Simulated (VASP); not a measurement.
# Bands of HfS₂ along high-symmetry lines

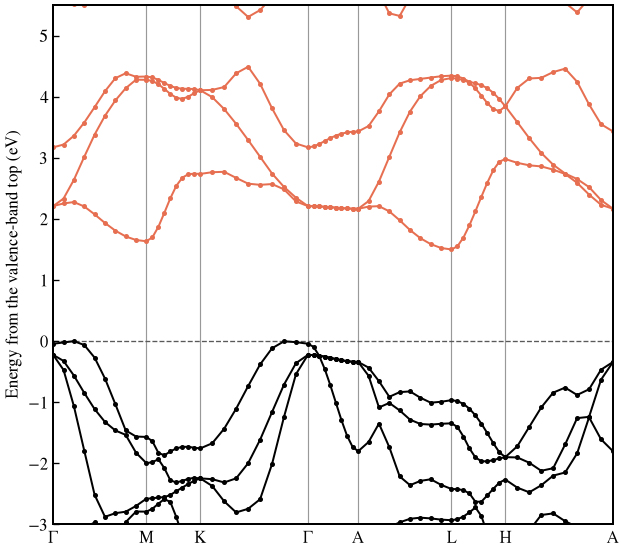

HfS₂ (space group P3̄m1, No. 164); a = 3.635 Å and c = 5.837 Å. The bands below were taken from an r²SCAN calculation by VASP (a plane-wave cutoff of 350 eV and 8 × 8 × 4 k-points). Dots are the computed points. Zero is the top of the valence band.

Along this path the valence-band top lies between Γ and M (about 22 % of the way from Γ) and the conduction-band bottom at L. The gap between them is 1.50 eV and indirect; the smallest vertical gap is 2.25 eV, at Γ. Another maximum, between Γ and K (about 22 % of the way from Γ), lies only 3 meV lower. Spin–orbit coupling is left out; with Hf in the crystal it would split and shift some of these bands, gaps included.

Run time: 2.3 min on 4 MPI ranks of AMD EPYC 7R43 (Zen 3), shared host (VASP, SCF and bands, r2SCAN, HfS2, 3 atoms, k-mesh 8×8×4, cutoff 350 eV).
